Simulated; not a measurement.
# How the atoms sit in VO₂

VO₂, tetragonal, space group P4₂/mnm (No. 136), a = 4.530 Å and c = 2.804 Å. The picture shows the structure after relaxing cell and atoms with PBEsol.

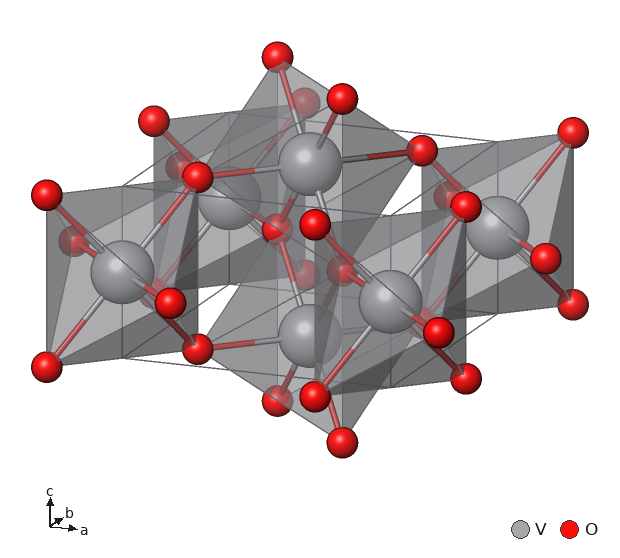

The V atoms sit inside the shaded polyhedra. The frame is the conventional cell. Atoms beyond the cell are drawn where they complete the neighbours of those inside.

Each V has six O neighbours, 1.90–1.91 Å away, at the corners of an octahedron. The VO₆ octahedra share edges and corners with one another. Each O is bound to three V. Taken together, the bonds run through the whole crystal in three dimensions.

The conventional cell holds 2 formula units in 57.5 Å³, which makes a density of 4.79 g/cm³.

Run time: 13 min on 8 threads of Arm Neoverse V1, shared host (cell relaxation, PBEsol, spin-polarised, VO2, 12 atoms, k-mesh 6×8×6, cutoff 1142.9 eV).
